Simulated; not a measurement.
# The crystal structure of Pd₅B₂

Pd₅B₂, monoclinic, space group C2/c (No. 15), a = 12.720 Å, b = 4.938 Å, c = 5.455 Å and β = 97.2°. The picture shows the structure after relaxing cell and atoms with PBEsol.

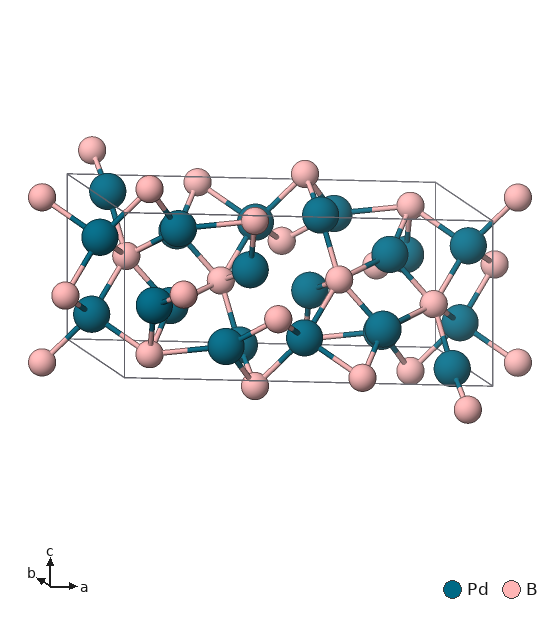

The frame is the conventional cell. Atoms beyond the cell are drawn where they complete the neighbours of those inside.

Of the 20 Pd atoms in the cell, 4 have four B neighbours, 2.26–2.27 Å away. 8 have three B neighbours, two at 2.13–2.16 Å and one at 2.47 Å. The other 8 have two B neighbours, 2.12–2.16 Å away. Each B is bound to seven Pd. The bonds link all atoms into one three-dimensional net.

With 4 formula units in a cell of 339.9 Å³ the density is 10.82 g/cm³.

Cost of the run (cell relaxation, PBEsol, B2Pd5, 14 atoms, k-mesh 10×10×8, cutoff 420 eV): 9.8 min of wall time on 4 threads of Arm Neoverse V1, shared host.
